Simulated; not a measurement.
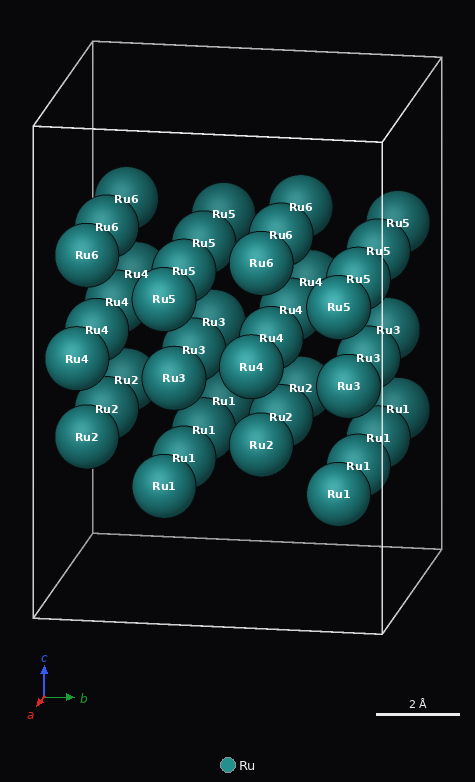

*The structure as given in the input (spheres-only view of the 3 × 2 repeat of the cell, with the vacuum cut short, seen slightly off an axis; atoms are numbered from 1 in the order of the input). An atom can appear more than once, as a periodic image.*

Single-point calculation, with input and output: Ru

- system: Ru (slab, 6 atoms in the cell)
- method: DFT PBE, scalar-relativistic, plane waves, PAW, PAW set soft_1, no spin polarisation

The structure derives from an entry of the Crystallography Open Database. Figures and captions count atoms from 1; the log counts them from 0 in places.

Input:
```yaml
crystal:
  lattice:
    - [2.7197977463, 0.0, 0.0]
    - [0.0, 4.2966597637, 0.0]
    - [0.0, 0.0, 20.8383397203]
  atoms:
    - { symbol: Ru, position: [0.0, 0.75, 0.1919538722] }
    - { symbol: Ru, position: [0.5, 0.25, 0.2296314412] }
    - { symbol: Ru, position: [0.5, 0.75, 0.3049865789] }
    - { symbol: Ru, position: [0.0, 0.25, 0.3407382299] }
    - { symbol: Ru, position: [0.0, 0.75, 0.4168575065] }
    - { symbol: Ru, position: [0.5, 0.25, 0.4481326174] }
basis:
  ecutwfc: 420
kpoints:
  mp_grid: { grid: [10, 6, 1] }
hamiltonian:
  xc: pbe
  pseudopotentials: { kind: paw, paw: { folder: soft_1 } }
scf:
  occupations: { method: gaussian, width: 0.1 }
output:
  forces: true
  eigenvalues: true
efield:
  axis: 3
  dipole_correction: true
  ramp_width: 0.04
```

Machine: 4 threads of Arm Neoverse V1, 24 GiB of memory available, shared host.

Launched with:
```bash
dft run input.yaml --threads 4 --pin off --max-ram 12288MiB --backend cpu --events-out ev --progress --plain --runs-dir out
```

The program's output:
```
Engine: dft, aarch64-unknown-linux-gnu
Pseudopotentials: kind: paw
Pseudopotential: Ru, paw, valence charge 16, recommended cutoff 420 eV (normal), [file]
Functional definition: PBE
  parameter kappa = 0.804
  parameter beta = 0.06672455060314922
  exchange = pbe_x(kappa = kappa, mu = beta*pi^2/3)
  correlation = pbe_c(beta = beta)
Crystal: 6 atoms, lattice volume = 243.518 Å³
Basis set: ecut = 420 eV, 4775 PW (Γ), exchange–correlation on 40×60×288 points (8 copies of the dense FFT grid, shifted against one another)
Bands: 58, of which v1, the nominal top of the filled ones, is band 48 counted from 1 (47 counted from 0)
Symmetry: 4 space group operations
Space group: Pmm2 (ITA 25), of the structure as read, at distance tolerance 6.2e-5 Å
k-points: 24 of 60
Non-local potential: Ru, projectors of the file, l = 0: 3, l = 1: 2, l = 2: 2, l = 3: 1
PAW form: soft (Blöchl's): semilocal exchange-correlation on the pseudo side does not see the compensation charge
PAW one-centre angular grid: Ru, 590 points (default); XC on 64 Gauss nodes
Initial density: superposition of atomic densities (neutral atoms: chi_scale 0, normalization atom)
Initial wavefunctions: pseudopotential atomic-orbital guess
Functional: x = pbe(κ = 0.804, μ = 0.2195149727645171), c = pbe(β = 0.06672455060314922)
SCF iter   1: F=—  HF=-35271.865388 eV  |F-HF|=—  |Δ(HF+E_count)|=         —  Δρ=6.57e-2  dr2=1.68e1  ethr=3.10e-3  p=0.000 e·Å  D=8.42e-7 V/Å  ΔV_dip=-0.00 eV  dr2_dipole=1.35e-1  V_vac-E_F(+/−)=5.79/5.79 eV  ⟨swp⟩=8.8  Hψ=5941  notcnv=0
efield: sawtooth ramp at fractional position 0.8000 (placed from the atoms, in the widest stretch of the axis that holds none; the zero of the levels goes with the place), width 0.0400; the density the first Hamiltonian is built on has a dipole p = 0.000 e·Å; the dipole correction subtracts the counter field D = 8.42e-7 V/Å, which shifts the + side's vacuum level by -0.00 eV against the − side's; the planar-averaged density in the ramp window peaks in size at 1.9e-6 e/Å³
preconditioner: auto → LDOS  [metal: Δε(μ)=0.042 eV  Ē_g=4.728 eV  σ=0.100 eV  W_gap=0.22  n_scr=46 (ndim 8)  ℏωp=16.5 eV  f_vac=0.582  D(μ)=7.02/eV (n_scr^D=36)  β→1.0]
SCF iter   2: F=—  HF=-35272.799362 eV  |F-HF|=—  |Δ(HF+E_count)|=   9.34e-1  Δρ=6.98e-2  dr2=1.98e1  ethr=3.10e-3  p=-0.026 e·Å  D=-1.90e-2 V/Å  ΔV_dip=0.40 eV  dr2_dipole=5.94e-1  V_vac-E_F(+/−)=4.80/4.41 eV  ⟨swp⟩=3.8  Hψ=3815  notcnv=0  defer=51
SCF iter   3: F=—  HF=-35268.072507 eV  |F-HF|=—  |Δ(HF+E_count)|=    4.73e0  Δρ=6.87e-3  dr2=1.05e-1  ethr=3.10e-3  p=-0.010 e·Å  D=-7.29e-3 V/Å  ΔV_dip=0.15 eV  dr2_dipole=7.49e-6  V_vac-E_F(+/−)=5.13/4.98 eV  ⟨swp⟩=3.1  Hψ=3539  notcnv=0  defer=49
SCF iter   4: F=—  HF=-35268.066532 eV  |F-HF|=—  |Δ(HF+E_count)|=   5.98e-3  Δρ=2.41e-3  dr2=1.77e-2  ethr=1.10e-4  p=-0.008 e·Å  D=-6.26e-3 V/Å  ΔV_dip=0.13 eV  dr2_dipole=2.91e-4  V_vac-E_F(+/−)=4.95/4.82 eV  ⟨swp⟩=3.0  Hψ=3395  notcnv=0  defer=50
SCF iter   5: F=—  HF=-35268.065786 eV  |F-HF|=—  |Δ(HF+E_count)|=   7.46e-4  Δρ=7.67e-4  dr2=3.41e-3  ethr=1.84e-5  p=-0.007 e·Å  D=-5.09e-3 V/Å  ΔV_dip=0.11 eV  dr2_dipole=4.42e-4  V_vac-E_F(+/−)=4.87/4.77 eV  ⟨swp⟩=2.8  Hψ=2530  notcnv=0  defer=50
SCF iter   6: F=—  HF=-35268.066117 eV  |F-HF|=—  |Δ(HF+E_count)|=   3.31e-4  Δρ=3.47e-4  dr2=6.52e-4  ethr=3.55e-6  p=-0.006 e·Å  D=-4.79e-3 V/Å  ΔV_dip=0.10 eV  dr2_dipole=5.42e-5  V_vac-E_F(+/−)=4.84/4.74 eV  ⟨swp⟩=2.2  Hψ=2081  notcnv=0  defer=50
SCF iter   7: F=—  HF=-35268.066149 eV  |F-HF|=—  |Δ(HF+E_count)|=   3.23e-5  Δρ=1.01e-4  dr2=4.60e-5  ethr=6.79e-7  p=-0.006 e·Å  D=-4.13e-3 V/Å  ΔV_dip=0.09 eV  dr2_dipole=5.49e-7  V_vac-E_F(+/−)=4.81/4.72 eV  ⟨swp⟩=2.8  Hψ=2256  notcnv=0  defer=50
SCF iter   8: F=—  HF=-35268.066097 eV  |F-HF|=—  |Δ(HF+E_count)|=   5.27e-5  Δρ=4.00e-5  dr2=9.55e-6  ethr=4.80e-8  p=-0.005 e·Å  D=-4.02e-3 V/Å  ΔV_dip=0.08 eV  dr2_dipole=2.48e-9  V_vac-E_F(+/−)=4.80/4.72 eV  ⟨swp⟩=2.5  Hψ=2201  notcnv=0  defer=50
SCF iter   9: F=—  HF=-35268.066102 eV  |F-HF|=—  |Δ(HF+E_count)|=   5.60e-6  Δρ=2.05e-5  dr2=1.83e-6  ethr=9.95e-9  p=-0.005 e·Å  D=-3.89e-3 V/Å  ΔV_dip=0.08 eV  dr2_dipole=4.94e-8  V_vac-E_F(+/−)=4.80/4.72 eV  ⟨swp⟩=2.2  Hψ=1976  notcnv=0  defer=50
SCF iter  10: F=—  HF=-35268.066103 eV  |F-HF|=—  |Δ(HF+E_count)|=   2.31e-7  Δρ=5.64e-6  dr2=1.51e-7  ethr=1.90e-9  p=-0.005 e·Å  D=-3.85e-3 V/Å  ΔV_dip=0.08 eV  dr2_dipole=2.51e-10  V_vac-E_F(+/−)=4.79/4.71 eV  ⟨swp⟩=2.2  Hψ=2085  notcnv=0  defer=50
SCF iter  11: F=-35268.066103 eV  HF=-35268.066103 eV  |F-HF|=3.50e-8  |Δ(HF+E_count)|=   8.78e-8  Δρ=2.31e-6  dr2=1.35e-8  ethr=1.04e-10  p=-0.005 e·Å  D=-3.84e-3 V/Å  ΔV_dip=0.08 eV  dr2_dipole=3.10e-10  V_vac-E_F(+/−)=4.79/4.71 eV  ⟨swp⟩=13.5  Hψ=6161  notcnv=0
SCF 1 converged in 11 iterations: F = -35268.066103 eV  dr2 = 1.35e-8
  greatest PAW one-centre occupation: 1.000 electrons in one spin orbital (limit 2), on the Ru atom at site 3 (counted from 0), in its partial waves of l = 0
```

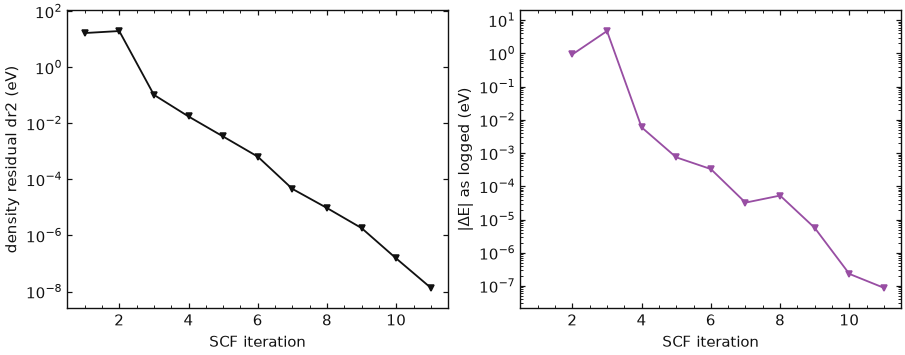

*Convergence of the self-consistent field: density residual dr2 and size of the energy change against the SCF iteration.*

The residual falls almost steadily, with no more than small rises.

```
SCF converged after 11 iterations
Free energy (F): -35268.066103 eV
Harris-Foulkes:  -35268.066103 eV  (|F-HF|=3.50e-8)
Internal energy: -35268.021523 eV  (E = F + TS)
E sigma→0 (E₀):  -35268.043813 eV
Entropy (-TS):   -0.044580 eV (-7.430 meV/atom)
Fermi energy:    4.690121 eV
Dipole field:    D = -0.003814 V/Å  (p = -0.005132 e·Å, saw-weighted, corrected)
Work function:   Φ+ = 4.7942 eV   Φ− = 4.7147 eV
Levels:          The Fermi level and band energies are counted from a zero that moves with the ramp; work functions are not
--- Per-component energies (eV) ---
  E_band       = -2102.602919
  E_kinetic    = 2750.544851
  E_local      = -120718.572944  (includes V_loc(G=0)·N_el)
  E_nonlocal   = 2483.828299
  E_hartree    = 58190.545117
  E_xc         = -1012.970383
  E_vxc        = -1280.178647  (∫ρ·V_xc dr)
  E_paw        = -21011.104637  (= ΣΔE_a)
  E_vpaw       = -1719.337102  (= ΣTr[D̂ρ^β])
  E_aug_tail   = 0.003805  (compensation charges beyond the density's cutoff)
  E_efield     = 0.000010  (sawtooth field / dipole correction)
  E_vefield    = 0.015330  (∫n·V_field dr)
  E_ewald      = 44049.704360
  E_smearing   = -0.044580  (= −TS)
  E_closure    = -0.000000  (closes the sum)
  Σ components = -35268.066103   (vs F -35268.066103, Δ=0.00e0)
--- Forces (eV/Å), atoms counted from 1 ---
  atom   1  Ru     0.00000000     0.00000000     1.02068097
  atom   2  Ru     0.00000000     0.00000000    -0.63423449
  atom   3  Ru     0.00000000     0.00000000    -0.22397304
  atom   4  Ru     0.00000000     0.00000000    -0.14616793
  atom   5  Ru     0.00000000     0.00000000    -0.03357883
  atom   6  Ru     0.00000000     0.00000000     0.01729816
  max |Σ_I F_I| component: 2.48e-5 eV/Å
--- Band table (eV; the first three rows and the last of 24) ---
  k-point 0: bands = ["-68.5163", "-68.3393", "-68.1536", "-68.1402", "-67.8712", "-67.8439", "-38.8846", "-38.6599", "-38.5098", "-38.4685", "-38.3741", "-38.3124", "-38.0650", "-38.0470", "-37.9861", "-37.9686", "-37.9024", "-37.8811", "-37.7846", "-37.7637", "-37.6265", "-37.5870", "-37.5778", "-37.5375", "-2.5727", "-1.2657", "-1.0334", "-0.7256", "-0.6507", "-0.3435", "-0.1777", "1.4471", "1.7641", "1.7911", "1.9613", "2.4521", "2.4817", "2.5609", "2.6651", "2.9437", "2.9567", "3.1009", "3.1948", "3.2065", "3.3411", "3.4943", "3.8343", "3.9066", "4.2553", "4.2905", "4.7121", "4.7379", "5.8374", "5.9730", "6.1229", "6.5766", "6.7527", "6.7805"]
  k-point 1: bands = ["-68.5077", "-68.3463", "-68.1504", "-68.1370", "-67.8765", "-67.8473", "-38.8406", "-38.6851", "-38.5557", "-38.4031", "-38.2974", "-38.2890", "-38.1234", "-38.0616", "-37.9926", "-37.9583", "-37.8914", "-37.8723", "-37.7919", "-37.7626", "-37.6549", "-37.6273", "-37.5911", "-37.5460", "-2.2937", "-1.1541", "-1.0854", "-0.7960", "-0.6371", "-0.1339", "0.3784", "1.2774", "1.6031", "1.8421", "1.9820", "2.0358", "2.1799", "2.2981", "2.5396", "2.6627", "2.8172", "3.0814", "3.1250", "3.2512", "3.5296", "4.0063", "4.2721", "4.3497", "4.3781", "4.6049", "4.7895", "4.9430", "5.6888", "5.8966", "6.0583", "6.3752", "6.4148", "6.5471"]
  k-point 2: bands = ["-68.4873", "-68.3638", "-68.1437", "-68.1298", "-67.8876", "-67.8542", "-38.7844", "-38.6765", "-38.5618", "-38.3118", "-38.2595", "-38.1866", "-38.1495", "-38.0991", "-38.0537", "-37.9794", "-37.8679", "-37.8500", "-37.8074", "-37.7580", "-37.7176", "-37.7090", "-37.6219", "-37.5644", "-1.5962", "-1.1445", "-0.9081", "-0.5296", "-0.3085", "0.1771", "0.4496", "0.7879", "1.3427", "1.5654", "1.7596", "1.9239", "2.1359", "2.2326", "2.5293", "2.6608", "2.7165", "3.0576", "3.2321", "3.2518", "4.0467", "4.1999", "4.4552", "4.4884", "4.5257", "4.6947", "5.0444", "5.0911", "5.6200", "5.7359", "5.8087", "5.8578", "6.1404", "6.2222"]
  k-point 23: bands = ["-68.4186", "-68.3210", "-68.0929", "-68.0788", "-67.8457", "-67.8090", "-38.9134", "-38.8518", "-38.6974", "-38.5903", "-38.4556", "-38.4465", "-38.2174", "-38.2110", "-38.1851", "-38.1272", "-37.9692", "-37.9602", "-37.8266", "-37.8173", "-37.7954", "-37.7736", "-37.7096", "-37.6920", "-1.0191", "-0.9642", "-0.7772", "-0.7589", "-0.1641", "0.0905", "0.4862", "0.5890", "0.6194", "0.8690", "1.3942", "1.4843", "2.6966", "2.8672", "3.2375", "3.2390", "3.4963", "3.5259", "3.7257", "3.8285", "4.6743", "4.8139", "5.1893", "5.2362", "5.7494", "5.8083", "6.0951", "6.1004", "6.4258", "6.5138", "7.9963", "8.0085", "8.8258", "8.9435"]
```

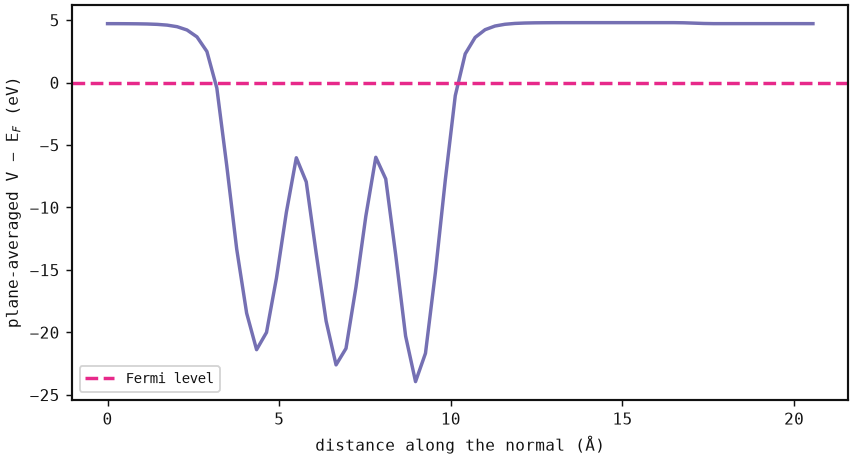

*Plane average of the electrostatic potential energy of an electron across the cell, from the Fermi level.*

The vacuum level lies 4.79 eV above the Fermi level on the upper side and 4.71 eV on the lower.

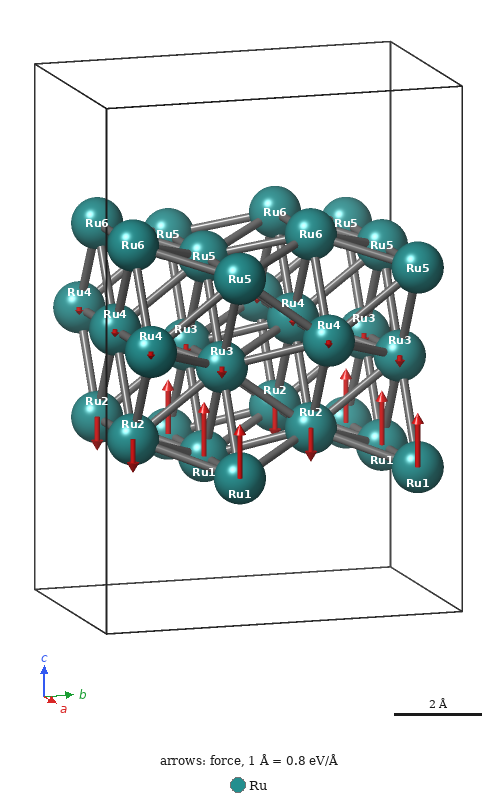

*Forces on the atoms as red arrows (ball-and-stick view of the 2 × 2 repeat of the cell, with the vacuum cut short, seen slightly off an axis; atoms are numbered from 1 in the order of the input); the smallest are left out.*

The largest act on Ru1 (1.02 eV/Å); Ru2 (0.63 eV/Å). The geometry is not a stationary point of this energy.

Summary:

- outcome: converged
- electrons treated: 96
- free energy: −35268.0661 eV
- work function, top face: 4.79 eV
- work function, bottom face: 4.71 eV
- Fermi energy: 4.690 eV
- gap on the k-point mesh: none (metallic)
- work function (upper face): 4.79 eV
- largest force (length of the vector): 1.021 eV/Å
- wall time: 10 s (CPU time 40 s)
- peak memory: 0.68 GiB
